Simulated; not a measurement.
## Field-gradient calculation of PbS

PbS (I4/mmm, 2 atoms in the cell), computed with DFT, PBE, PAW with the program's default frozen-core files, scalar-relativistic, no spin polarisation.

The structure derives from an entry of the Crystallography Open Database. It belongs to a series of runs on one base structure; here: zz strain of +1 %, PAW files.

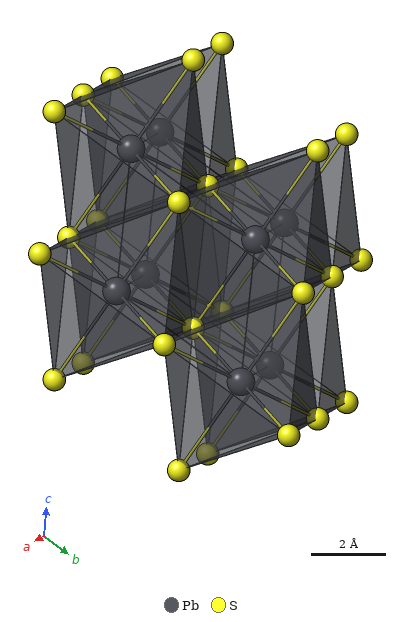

*The input geometry (polyhedral view of the reduced cell, seen slightly off an axis; polyhedra are completed across the faces of the cell).*

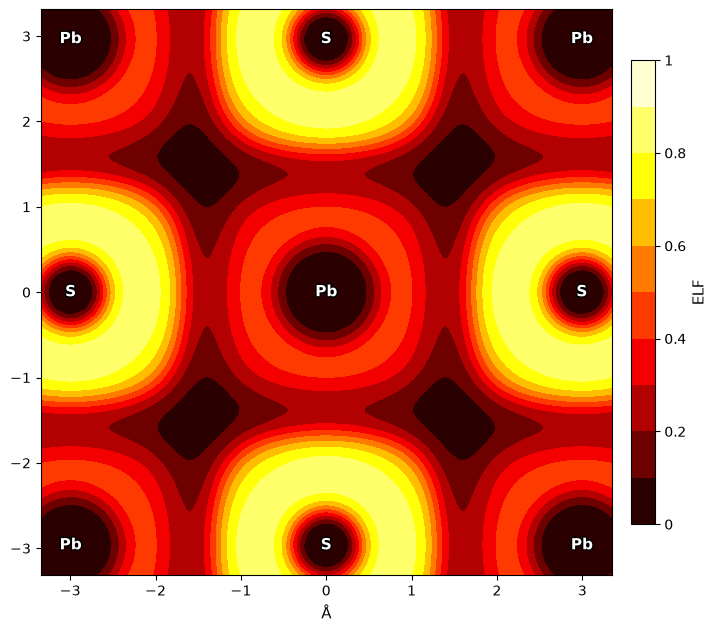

*Electron localisation function on the (110) plane of the conventional cell.*

Atoms in the plane: Pb and S. Pb–S (2.96 Å): the ELF peaks at about 0.85 in the valence shell of S, 0.8 Å from its nucleus, and drops to about 0.20 between the two atoms. In a PAW calculation such maps are meaningful between the atoms, not at the nuclei.

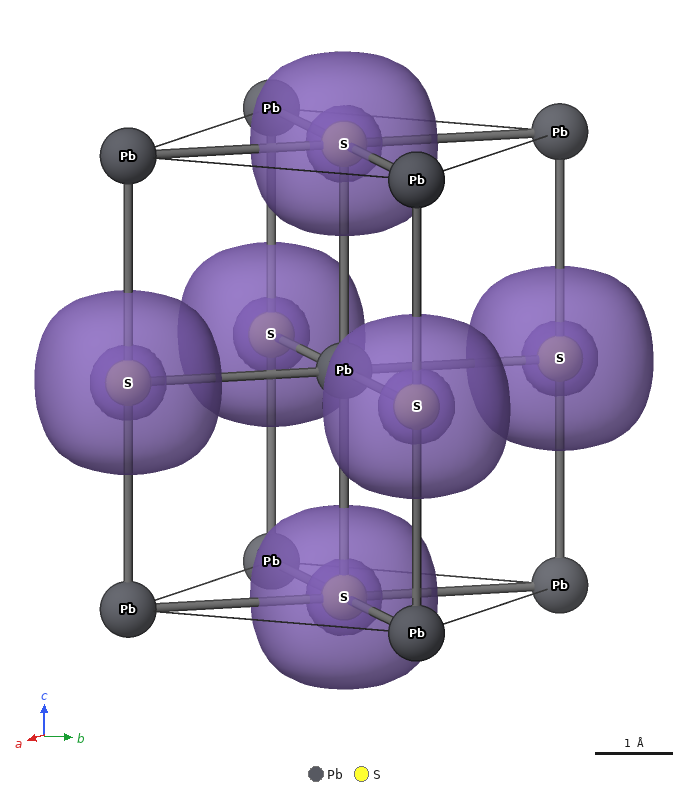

*Isosurface of the electron localisation function at 0.65 (purple), seen at an oblique angle. Core shells and regions of very low density are left out. Sticks mark near contacts. The outline is the cell set on symmetry axes.*

Profiles from the grid: Pb–S (2.96 Å): the ELF peaks at about 0.85 in the valence shell of S, 0.8 Å from its nucleus, and drops to about 0.20 between the two atoms.

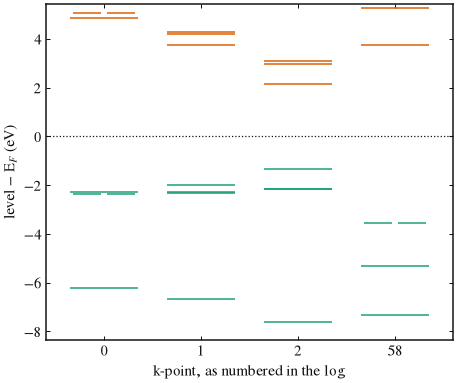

*Kohn–Sham levels near the Fermi level (dotted) at the few k-points that the log prints; levels within 0.02 eV of each other stand side by side.*

Among these points the highest filled and lowest empty levels are 3.51 eV apart; the gap on the full mesh, 0.39 eV, has an edge at a point that isn't printed.

These pictures come from the run below.

### Input
```yaml
crystal:
  lattice:
    - [0.0, 2.965, 2.99465]
    - [2.965, 0.0, 2.99465]
    - [2.965, 2.965, 0.0]
  atoms:
    - { symbol: Pb, position: [0.0, 0.0, 0.0] }
    - { symbol: S, position: [0.5, 0.5, 0.5] }
kpoints:
  mp_grid: { grid: [8, 8, 8] }
scf:
  occupations: { method: fermi_dirac, width: 0.01 }
hamiltonian:
  xc: pbe
  pseudopotentials: { kind: paw }
output:
  forces: true
  stress: true
  eigenvalues: true
  efg: { contact_densities: true }
  write_density: true
  write_potential: true
  elf: true
  volumetric_format: npy
```

Launch command:
```bash
dft run input.yaml --threads 1 --pin off --max-ram 3072MiB --backend cpu --events-out ev --progress --plain --runs-dir out
```

### The program's output
```
Pb: output.efg is read without spin–orbit coupling, which moves field gradients at and beside such atoms by some per cent and up to a factor of two; PAW files take it under magnetization.noncollinear and magnetization.spin_orbit
Engine: dft, aarch64-unknown-linux-gnu
Pseudopotentials: kind: paw
Pseudopotential: Pb, paw, valence charge 14, recommended cutoff 420 eV (normal), Pb.paw
Pseudopotential: S, paw, valence charge 6, recommended cutoff 420 eV (normal), S.paw
Functional definition: PBE
  parameter kappa = 0.804
  parameter beta = 0.06672455060314922
  exchange = pbe_x(kappa = kappa, mu = beta*pi^2/3)
  correlation = pbe_c(beta = beta)
Crystal: 2 atoms, lattice volume = 52.653 Å³
Basis set: ecut = 420 eV, 999 PW (Γ), exchange–correlation on 60×60×60 points (8 copies of the dense FFT grid, shifted against one another)
Bands: 14, of which v1, the nominal top of the filled ones, is band 10 counted from 1 (9 counted from 0)
Symmetry: 16 space group operations
Space group: I4/mmm (ITA 139), of the structure as read, at distance tolerance 3.7e-5 Å
k-points: 59 of 512
Non-local potential: Pb, projectors of the file, l = 0: 2, l = 1: 2, l = 2: 2, l = 3: 2
Non-local potential: S, projectors of the file, l = 0: 2, l = 1: 2, l = 2: 2
PAW form: soft (Blöchl's): semilocal exchange-correlation on the pseudo side does not see the compensation charge
PAW one-centre angular grid: Pb, 590 points (default); XC on 64 Gauss nodes
PAW one-centre angular grid: S, 110 points (default); XC on 64 Gauss nodes
Initial density: superposition of atomic densities (neutral atoms: chi_scale 0, normalization atom), corrected by the library's trained network
Initial wavefunctions: pseudopotential atomic-orbital guess
Functional: x = pbe(κ = 0.804, μ = 0.2195149727645171), c = pbe(β = 0.06672455060314922)
SCF iter   1: F=—  HF=-12809.563173 eV  |F-HF|=—  |Δ(HF+E_count)|=         —  Δρ=9.01e-4  dr2=6.45e-4  ethr=1.77e-3  ⟨swp⟩=6.8  Hψ=5102  notcnv=0
preconditioner: auto → none  [insulator: Δε(μ)=0.395 eV  Ē_g=15.432 eV  σ=0.010 eV  W_gap=1.00  n_scr=14 (ndim 8)  ℏωp=22.9 eV  f_vac=0.000  D(μ)=0.00/eV (n_scr^D=0)  ε∞_Penn≈3.2]
SCF iter   2: F=—  HF=-12809.562183 eV  |F-HF|=—  |Δ(HF+E_count)|=   9.90e-4  Δρ=5.00e-4  dr2=1.60e-4  ethr=3.23e-6  ⟨swp⟩=2.2  Hψ=2131  notcnv=0
SCF iter   3: F=—  HF=-12809.562181 eV  |F-HF|=—  |Δ(HF+E_count)|=   1.58e-6  Δρ=1.67e-4  dr2=1.67e-5  ethr=8.00e-7  ⟨swp⟩=2.1  Hψ=1496  notcnv=0
SCF iter   4: F=—  HF=-12809.562187 eV  |F-HF|=—  |Δ(HF+E_count)|=   5.89e-6  Δρ=4.75e-5  dr2=9.96e-7  ethr=8.33e-8  ⟨swp⟩=2.1  Hψ=1068  notcnv=0
iter 5 did not close the SCF: its close was put off for the readings that it lacked (scf_convergence_deferred on its scf_iter line)
SCF iter   5: F=-12809.562187 eV  HF=-12809.562187 eV  |F-HF|=4.50e-9  |Δ(HF+E_count)|=   9.75e-8  Δρ=4.08e-6  dr2=4.18e-9  ethr=4.98e-9  ⟨swp⟩=2.0  Hψ=1368  notcnv=0
SCF iter   6: F=-12809.562187 eV  HF=-12809.562187 eV  |F-HF|=4.00e-11  |Δ(HF+E_count)|=   6.07e-9  Δρ=4.81e-7  dr2=9.82e-11  ethr=2.09e-11  ⟨swp⟩=5.5  Hψ=4554  notcnv=0
SCF 1 converged in 6 iterations: F = -12809.562187 eV  dr2 = 9.82e-11
  greatest PAW one-centre occupation: 0.982 electrons in one spin orbital (limit 2), on the Pb atom at site 0 (counted from 0), in its partial waves of l = 2
SCF converged after 6 iterations
Free energy (F): -12809.562187 eV
Harris-Foulkes:  -12809.562187 eV  (|F-HF|=4.00e-11)
Internal energy: -12809.562187 eV  (E = F + TS)
E sigma→0 (E₀):  -12809.562187 eV
Fermi energy:    8.497528 eV
--- Per-component energies (eV) ---
  E_band       = -57.499994
  E_kinetic    = 393.464753
  E_local      = -1228.292414  (includes V_loc(G=0)·N_el)
  E_nonlocal   = 378.521545
  E_hartree    = 477.285157
  E_xc         = -318.504249
  E_vxc        = -220.448511  (∫ρ·V_xc dr)
  E_paw        = -11003.349494  (= ΣΔE_a)
  E_vpaw       = -335.316121  (= ΣTr[D̂ρ^β])
  E_aug_tail   = 0.000050  (compensation charges beyond the density's cutoff)
  E_ewald      = -1508.687534
  E_smearing   = -0.000000  (= −TS)
  E_closure    = 0.000000  (closes the sum)
  Σ components = -12809.562187   (vs F -12809.562187, Δ=0.00e0)
--- Forces (eV/Å), atoms counted from 1 ---
  atom   1  Pb    -0.00000000     0.00000000     0.00000000
  atom   2  S      0.00000000     0.00000000     0.00000000
  max |Σ_I F_I| component: 5.52e-30 eV/Å
--- Stress (GPa, compression-positive) ---
        2.090261       0.000000       0.000000
        0.000000       2.090261       0.000000
        0.000000       0.000000       0.868930
  P = ⅓ Tr σ = 1.6832 GPa (16.832 kbar)
--- PAW observables at the nuclei: V_zz in 10²¹ V/m², potentials from the cell's mean, atoms counted from 1 ---
  atom   1  Pb V_zz =    +3.107007   η = 0.0000   by run symmetry: allowed
            electrostatic potential = -17478.011764 V   contact ρ = 16532737.944104 e/Å³
  atom   2  S  V_zz =    +0.106006   η = 0.0000   by run symmetry: allowed
            electrostatic potential = -1636.500628 V   contact ρ = 19770.053593 e/Å³
--- Band table (eV; the first three rows and the last of 59) ---
  k-point 0: bands = ["-8.5106", "-8.5106", "-8.5084", "-8.4973", "-8.4905", "-5.2098", "2.2633", "6.1493", "6.1493", "6.2288", "13.3466", "13.5687", "13.5687", "14.9894"]
  k-point 1: bands = ["-8.5096", "-8.5074", "-8.5066", "-8.4969", "-8.4919", "-5.0788", "1.8234", "6.1949", "6.2366", "6.5070", "12.2645", "12.6783", "12.7873", "14.9912"]
  k-point 2: bands = ["-8.5146", "-8.5113", "-8.5078", "-8.4837", "-8.4834", "-4.7153", "0.8749", "6.3231", "6.3440", "7.1517", "10.6598", "11.4833", "11.5763", "15.1721"]
  k-point 58: bands = ["-8.6412", "-8.5321", "-8.4667", "-8.4531", "-8.4531", "-3.6130", "1.1642", "3.1980", "4.9340", "4.9340", "12.2257", "13.7740", "13.9951", "13.9951"]
```

### File rho_z.tsv
```
# z_ang	rho[e/angstrom^3]
# format = dft-planar-average/11
# lattice	0.000000000	2.965000000	2.994650000
# lattice	2.965000000	0.000000000	2.994650000
# lattice	2.965000000	2.965000000	0.000000000
# sites	2
# site	82	0.000000000	0.000000000	0.000000000
# site	16	2.965000000	2.965000000	2.994650000
0.000000	7.505680e-1
0.139771	7.251086e-1
0.279543	6.562852e-1
0.419314	5.622406e-1
0.559086	4.628583e-1
0.698857	3.740047e-1
0.838629	3.061181e-1
0.978400	2.639385e-1
1.118172	2.461123e-1
1.257943	2.462533e-1
1.397714	2.557968e-1
1.537486	2.667413e-1
1.677257	2.735606e-1
1.817029	2.747516e-1
1.956800	2.728099e-1
2.096572	2.715731e-1
2.236343	2.728099e-1
2.376114	2.747516e-1
2.515886	2.735606e-1
2.655657	2.667413e-1
2.795429	2.557968e-1
2.935200	2.462533e-1
3.074972	2.461123e-1
3.214743	2.639385e-1
3.354515	3.061181e-1
3.494286	3.740047e-1
3.634057	4.628583e-1
3.773829	5.622406e-1
3.913600	6.562852e-1
4.053372	7.251086e-1
```

### File v_z.tsv
```
# z_ang	v_es[eV]	v_tot[eV]
# format = dft-planar-average/11
# xc	pbe
# density_cutoff_ev	1680
# datasets	Pb=:simpson_from_first_knot:soft	S=:simpson_from_first_knot:soft
# lattice	0.000000000	2.965000000	2.994650000
# lattice	2.965000000	0.000000000	2.994650000
# lattice	2.965000000	2.965000000	0.000000000
# sites	2
# site	82	0.000000000	0.000000000	0.000000000
# site	16	2.965000000	2.965000000	2.994650000
0.000000	1.222359e0	-9.275856e0
0.139771	1.284190e0	-9.176327e0
0.279543	1.488062e0	-8.858376e0
0.419314	1.882824e0	-8.279886e0
0.559086	2.522379e0	-7.406136e0
0.698857	3.435889e0	-6.240728e0
0.838629	4.576043e0	-4.878661e0
0.978400	5.754246e0	-3.545965e0
1.118172	6.604029e0	-2.614820e0
1.257943	6.813535e0	-2.377917e0
1.397714	6.435520e0	-2.769221e0
1.537486	5.872119e0	-3.404931e0
1.677257	5.448310e0	-3.968369e0
1.817029	5.207006e0	-4.370090e0
1.956800	5.097551e0	-4.598595e0
2.096572	5.066391e0	-4.672660e0
2.236343	5.097551e0	-4.598595e0
2.376114	5.207006e0	-4.370090e0
2.515886	5.448310e0	-3.968369e0
2.655657	5.872119e0	-3.404931e0
2.795429	6.435520e0	-2.769221e0
2.935200	6.813535e0	-2.377917e0
3.074972	6.604029e0	-2.614820e0
3.214743	5.754246e0	-3.545965e0
3.354515	4.576043e0	-4.878661e0
3.494286	3.435889e0	-6.240728e0
3.634057	2.522379e0	-7.406136e0
3.773829	1.882824e0	-8.279886e0
3.913600	1.488062e0	-8.858376e0
4.053372	1.284190e0	-9.176327e0
```

### Results in brief

| quantity | value |
| --- | --- |
| outcome | converged |
| space group (tolerance 0.01 Å) | I4/mmm (139) |
| electrons treated | 20 |
| free energy | −12809.5622 eV |
| Fermi energy | 8.498 eV |
| gap on the k-point mesh | 0.39 eV |
| pressure | 1.68 GPa |
| field gradient V_zz (10²¹ V/m²) | Pb 3.11, S 0.11 |
| largest force (length of the vector) | under 0.001 eV/Å |
| hardware | 1 thread of Arm Neoverse V2, 24 GiB of memory available, shared host |
| wall time | 4.4 s |
| peak memory | 0.4 GiB |

### Notes

The program warns: the field gradients leave out spin–orbit coupling. Spin–orbit coupling is left out, which matters for Pb.
